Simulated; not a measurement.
**Ta2O5: single-point calculation**

- system: Ta2O5 (7 atoms in the cell)
- method: DFT LDA, scalar-relativistic, plane waves, PAW, PAW set soft_1, no spin polarisation

The structure derives from a Materials Project entry. Figures and captions count atoms from 1; the log counts them from 0 in places.

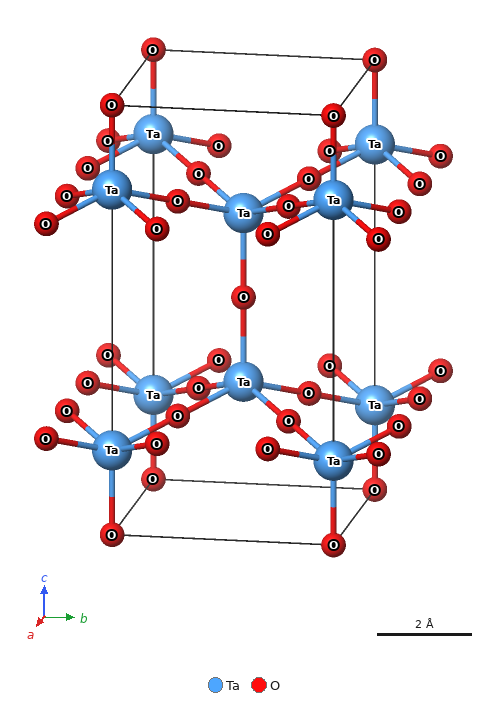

The structure as given in the input (ball-and-stick view of the cell 2 times as large as that of the calculation, set on its symmetry axes, seen slightly off an axis; bonded neighbours outside the cell are drawn too). Near neighbours in the crystal (not all of them lie inside the picture): Ta has 5 O at 1.79 to 1.87 Å; O has 2 Ta at 1.79 to 1.87 Å.

Input file
```yaml
crystal:
  lattice:
    - [-2.4203, 2.4203, 4.7679369388]
    - [2.4203, -2.4203, 4.7679369388]
    - [2.4203, 2.4203, -4.7679369388]
  atoms:
    - { symbol: Ta, position: [0.1963721092, 0.1963721092, 0.0] }
    - { symbol: Ta, position: [0.8036278908, 0.8036278908, 0.0] }
    - { symbol: O, position: [0.0, 0.0, 0.0] }
    - { symbol: O, position: [0.5, 0.0, 0.0] }
    - { symbol: O, position: [0.0, 0.5, 0.0] }
    - { symbol: O, position: [0.0, 0.0, 0.5] }
    - { symbol: O, position: [0.5, 0.5, 0.5] }
basis:
  ecutwfc: 520.0
kpoints:
  mp_grid: { grid: [8, 8, 8] }
hamiltonian:
  xc: lda
  pseudopotentials: { kind: paw, paw: { folder: soft_1 } }
scf:
  occupations: { method: gaussian, width: 0.05 }
output:
  forces: true
  stress: true
  eigenvalues: true
  write_density: true
  write_potential: true
  elf: true
  volumetric_format: npy
```

Command:
```bash
dft run input.yaml --threads 2 --pin off --max-ram 4096MiB --backend cpu --events-out ev --progress --plain --runs-dir out
```

The program's output
```
Warning: [file] the record states the generating functional pbe (its physics header spells it `PBE`), which answers neither for hamiltonian.xc's functional nor for the lda family's — results may be inconsistent (PPs are generated against a specific XC)
Warning: [file] the record states the generating functional pbe (its physics header spells it `PBE`), which answers neither for hamiltonian.xc's functional nor for the lda family's — results may be inconsistent (PPs are generated against a specific XC)
Engine: dft, aarch64-unknown-linux-gnu
Pseudopotentials: kind: paw
Pseudopotential: Ta, paw, valence charge 13, recommended cutoff 420 eV (normal), [file]
Pseudopotential: O, paw, valence charge 6, recommended cutoff 420 eV (normal), [file]
Functional definition: SPW92
  exchange = slater_x
  correlation = pw_c
Crystal: 7 atoms, lattice volume = 111.719 Å³
Basis set: ecut = 520 eV, 2969 PW (Γ)
Bands: 35, of which v1, the nominal top of the filled ones, is band 28 counted from 1 (27 counted from 0)
Symmetry: 16 space group operations
Space group: I4/mmm (ITA 139), of the structure as read, at distance tolerance 4.8e-5 Å
k-points: 59 of 512
Non-local potential: Ta, projectors of the file, l = 0: 3, l = 1: 2, l = 2: 2, l = 3: 1
Non-local potential: O, projectors of the file, l = 0: 2, l = 1: 2, l = 2: 1
PAW form: soft (Blöchl's): semilocal exchange-correlation on the pseudo side does not see the compensation charge
PAW frozen core: Ta, regenerated for the run's functional, and the local potential with it (the file was generated under x = pbe(κ = 0.804, μ = 0.2195149727645171), c = pbe(β = 0.06672455060314922))
PAW frozen core: O, regenerated for the run's functional, and the local potential with it (the file was generated under x = pbe(κ = 0.804, μ = 0.2195149727645171), c = pbe(β = 0.06672455060314922))
PAW one-centre angular grid: Ta, 590 points (default); XC on 64 Gauss nodes
PAW one-centre angular grid: O, 110 points (default); XC on 64 Gauss nodes
Initial density: superposition of atomic densities (chi_scale 0.1, normalization cell, long waves kept (reshape's long-wave potential 0.00 eV rms))
Initial wavefunctions: pseudopotential atomic-orbital guess
Functional: x = slater, c = lda
SCF iter   1: F=—  HF=-22149.594770 eV  |F-HF|=—  |Δ(HF+E_count)|=         —  Δρ=8.73e-2  dr2=8.28e0  ethr=3.10e-3  ⟨swp⟩=6.0  Hψ=8018  notcnv=0
preconditioner: auto → Resta (q_TF=auto, 2.432 Å⁻¹)  ε∞=3.9  [insulator: Δε(μ)=2.581 eV  Ē_g=13.113 eV  σ=0.050 eV  W_gap=1.00  n_scr=30 (ndim 8)  ℏωp=22.2 eV  f_vac=0.199  D(μ)=0.00/eV (n_scr^D=0)  ε∞_Penn≈3.9]
SCF iter   2: F=—  HF=-22147.406120 eV  |F-HF|=—  |Δ(HF+E_count)|=    2.19e0  Δρ=3.71e-2  dr2=1.58e0  ethr=3.10e-3  ⟨swp⟩=2.8  Hψ=4113  notcnv=0  defer=134
SCF iter   3: F=—  HF=-22146.904784 eV  |F-HF|=—  |Δ(HF+E_count)|=   5.01e-1  Δρ=1.59e-2  dr2=4.76e-1  ethr=2.83e-3  ⟨swp⟩=2.6  Hψ=3295  notcnv=0  defer=129
SCF iter   4: F=—  HF=-22146.746373 eV  |F-HF|=—  |Δ(HF+E_count)|=   1.58e-1  Δρ=4.70e-3  dr2=3.70e-2  ethr=8.49e-4  ⟨swp⟩=3.5  Hψ=4128  notcnv=0  defer=123
SCF iter   5: F=—  HF=-22146.749406 eV  |F-HF|=—  |Δ(HF+E_count)|=   3.03e-3  Δρ=3.86e-3  dr2=1.52e-2  ethr=6.61e-5  ⟨swp⟩=2.0  Hψ=3397  notcnv=0  defer=123
SCF iter   6: F=—  HF=-22146.747665 eV  |F-HF|=—  |Δ(HF+E_count)|=   1.74e-3  Δρ=1.04e-3  dr2=1.65e-3  ethr=2.71e-5  ⟨swp⟩=2.0  Hψ=3255  notcnv=0  defer=123
SCF iter   7: F=—  HF=-22146.749025 eV  |F-HF|=—  |Δ(HF+E_count)|=   1.36e-3  Δρ=2.49e-4  dr2=8.16e-5  ethr=2.94e-6  ⟨swp⟩=2.0  Hψ=3025  notcnv=0  defer=123
SCF iter   8: F=—  HF=-22146.749263 eV  |F-HF|=—  |Δ(HF+E_count)|=   2.37e-4  Δρ=4.12e-5  dr2=2.70e-6  ethr=1.46e-7  ⟨swp⟩=2.0  Hψ=2901  notcnv=0  defer=123
SCF iter   9: F=—  HF=-22146.749271 eV  |F-HF|=—  |Δ(HF+E_count)|=   7.99e-6  Δρ=9.48e-6  dr2=1.59e-7  ethr=4.81e-9  ⟨swp⟩=2.2  Hψ=2894  notcnv=0  defer=123
SCF iter  10: F=-22146.749271 eV  HF=-22146.749271 eV  |F-HF|=2.26e-8  |Δ(HF+E_count)|=   3.72e-7  Δρ=2.57e-6  dr2=1.07e-8  ethr=1.79e-10  ⟨swp⟩=16.0  Hψ=16053  notcnv=0
SCF 1 converged in 10 iterations: F = -22146.749271 eV  dr2 = 1.07e-8
  greatest PAW one-centre occupation: 0.999 electrons in one spin orbital (limit 2), on the Ta atom at site 1 (counted from 0), in its partial waves of l = 0
```

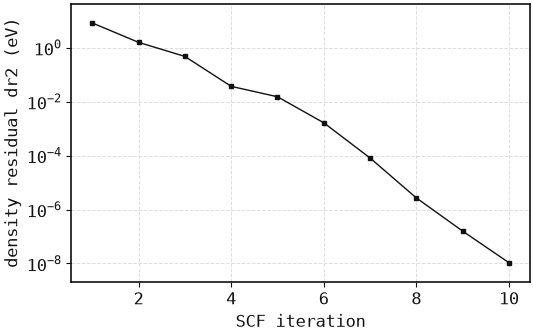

Convergence of the self-consistent field: density residual dr2 against the SCF iteration. The residual falls at every step.

```
SCF converged after 10 iterations
Free energy (F): -22146.749271 eV
Harris-Foulkes:  -22146.749271 eV  (|F-HF|=2.26e-8)
Internal energy: -22146.749271 eV  (E = F + TS)
E sigma→0 (E₀):  -22146.749271 eV
Fermi energy:    6.776001 eV
--- Per-component energies (eV) ---
  E_band       = -653.947746
  E_kinetic    = 1648.788797
  E_local      = -5732.669888  (includes V_loc(G=0)·N_el)
  E_nonlocal   = 273.282766
  E_hartree    = 2263.421750
  E_xc         = -991.127356
  E_vxc        = -922.894781  (∫ρ·V_xc dr)
  E_paw        = -16883.548774  (= ΣΔE_a)
  E_vpaw       = -447.300577  (= ΣTr[D̂ρ^β])
  E_aug_tail   = 0.001137  (compensation charges beyond the density's cutoff)
  E_ewald      = -2725.900304
  E_core_change = 1.002601  (= ΣΔE_core)
  E_smearing   = -0.000000  (= −TS)
  E_closure    = -0.000000  (closes the sum)
  Σ components = -22146.749271   (vs F -22146.749271, Δ=0.00e0)
--- Forces (eV/Å), atoms counted from 1 ---
  atom   1  Ta     0.00000000    -0.00000000    -6.07236864
  atom   2  Ta    -0.00000000    -0.00000000     6.07236864
  atom   3  O     -0.00000000     0.00000000    -0.00000000
  atom   4  O      0.00000000    -0.00000000    -0.00000000
  atom   5  O     -0.00000000    -0.00000000    -0.00000000
  atom   6  O     -0.00000000     0.00000000     0.00000000
  atom   7  O     -0.00000000     0.00000000     0.00000000
  max |Σ_I F_I| component: 3.12e-17 eV/Å
--- Stress (GPa, compression-positive) ---
       52.546085       0.000000       0.000000
        0.000000      52.546085       0.000000
        0.000000       0.000000      13.129812
  P = ⅓ Tr σ = 39.4073 GPa (394.073 kbar)
--- Band table (eV; the first three rows and the last of 59) ---
  k-point 0: bands = ["-61.4440", "-61.4437", "-28.7466", "-28.7466", "-28.5017", "-28.4728", "-28.4728", "-28.3688", "-13.1696", "-12.3220", "-11.8424", "-10.3661", "-10.3661", "-1.7872", "-1.3477", "-0.9614", "-0.2933", "-0.1814", "-0.1814", "1.9939", "2.7719", "2.7719", "3.6746", "3.6746", "3.9660", "4.4924", "4.4924", "5.8927", "7.6566", "8.2707", "8.4223", "8.4223", "10.3489", "13.7695", "14.1429"]
  k-point 1: bands = ["-61.4440", "-61.4437", "-28.7499", "-28.7081", "-28.5455", "-28.4728", "-28.4702", "-28.3669", "-13.0371", "-12.1937", "-11.8270", "-10.7754", "-10.3813", "-1.5601", "-1.0994", "-0.5606", "-0.2387", "-0.1857", "-0.0512", "1.8987", "2.5498", "2.6671", "3.1952", "3.5955", "3.6680", "4.1511", "4.1560", "5.6576", "8.3610", "8.4256", "8.5285", "9.0869", "10.5932", "13.3710", "13.7226"]
  k-point 2: bands = ["-61.4440", "-61.4437", "-28.7581", "-28.6428", "-28.6116", "-28.4790", "-28.4640", "-28.3644", "-12.8408", "-11.9197", "-11.6176", "-11.5695", "-10.4169", "-1.4293", "-0.3870", "-0.2743", "-0.1847", "0.1202", "0.7641", "1.4402", "1.7700", "2.2677", "2.7250", "3.2747", "3.3624", "3.6993", "3.8814", "4.9357", "8.4105", "9.1597", "9.7627", "10.5116", "10.8364", "12.6104", "12.8731"]
  k-point 58: bands = ["-61.4439", "-61.4438", "-28.7511", "-28.7511", "-28.4781", "-28.4681", "-28.4681", "-28.3940", "-13.0171", "-12.3201", "-12.0096", "-10.3716", "-10.3716", "-1.7963", "-1.3692", "-0.9828", "0.0486", "0.4182", "0.4182", "1.2037", "1.8328", "1.8328", "3.4947", "3.4947", "3.9312", "4.3961", "4.3961", "5.8922", "7.8224", "10.3953", "10.3953", "10.9887", "11.0338", "12.2481", "12.6299"]
```

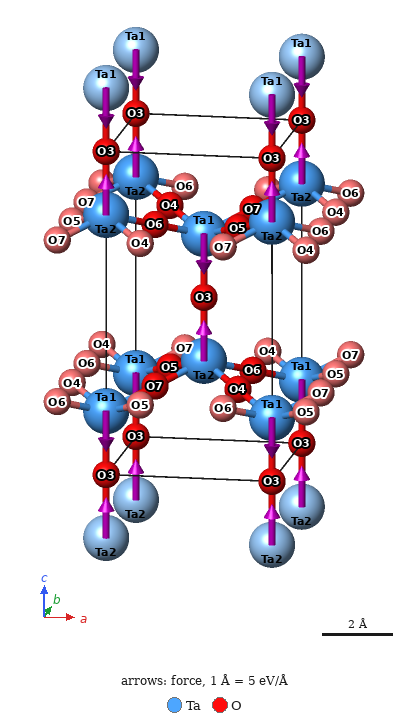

Forces on the atoms as pink arrows (ball-and-stick view of the cell 2 times as large as that of the calculation, set on its symmetry axes, seen slightly off an axis; neighbours outside the cell are drawn fainter; atoms are numbered from 1 in the order of the input). The largest act on Ta1, Ta2 (6.07 eV/Å). The geometry is not a stationary point of this energy.

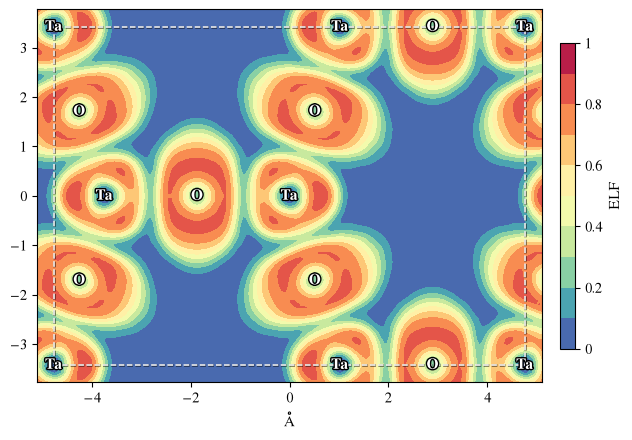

ELF on the (110) plane of the conventional cell. Atoms in the plane: Ta and O. Ta–O (1.79 Å): the ELF peaks at about 0.80 in the valence shell of O, 0.5 Å from its nucleus, and drops to about 0.30 between the two atoms. Ta–O (1.87 Å): the ELF peaks at about 0.80 in the valence shell of O, 0.6 Å from its nucleus, and drops to about 0.25 between the two atoms. The strong features right at Ta lie inside the PAW spheres (semicore, d or f shells) and say nothing about bonding. The fields are those of the smooth PAW valence density.

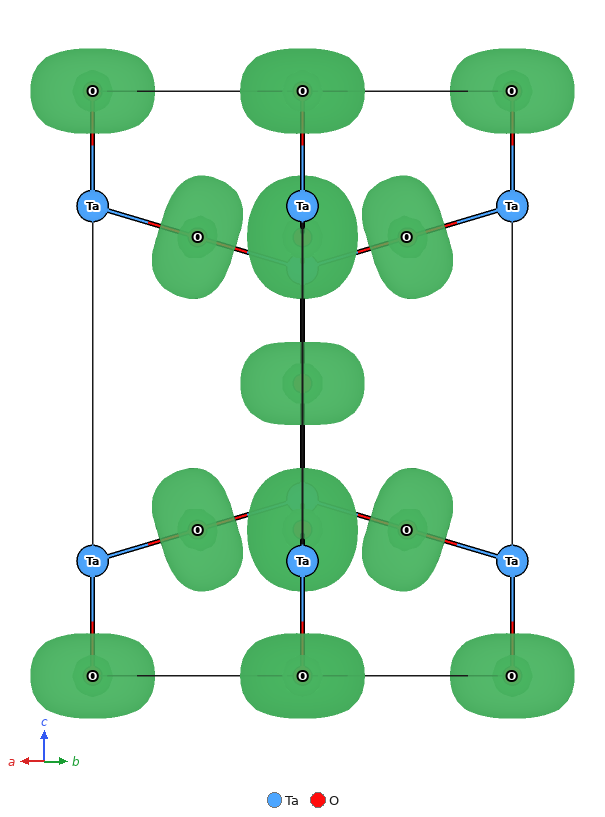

Isosurface of the electron localisation function at 0.65 (green), seen along [110]. Core shells and regions of very low density are left out. Sticks mark near contacts. The outline is the cell set on symmetry axes. Profiles from the grid: Ta–O (1.79 Å): the ELF peaks at about 0.80 in the valence shell of O, 0.5 Å from its nucleus, and drops to about 0.30 between the two atoms. Ta–O (1.87 Å): the ELF peaks at about 0.80 in the valence shell of O, 0.6 Å from its nucleus, and drops to about 0.25 between the two atoms.

Summary

| quantity | value |
| --- | --- |
| outcome | converged |
| space group (tolerance 0.01 Å) | I4/mmm (139) |
| electrons treated | 56 |
| free energy | −22146.7493 eV |
| Fermi energy | 6.776 eV |
| gap on the k-point mesh | 1.76 eV |
| pressure | 39.41 GPa |
| largest force (length of the vector) | 6.072 eV/Å |
| hardware | 2 threads of Arm Neoverse N1, 98 GiB of memory available, shared host |
| wall time | 22 s (CPU time 44 s) |
| peak memory | 0.53 GiB |

Notes

Warnings of the run: the PAW datasets were made with another functional. Spin–orbit coupling is left out, which matters for Ta.
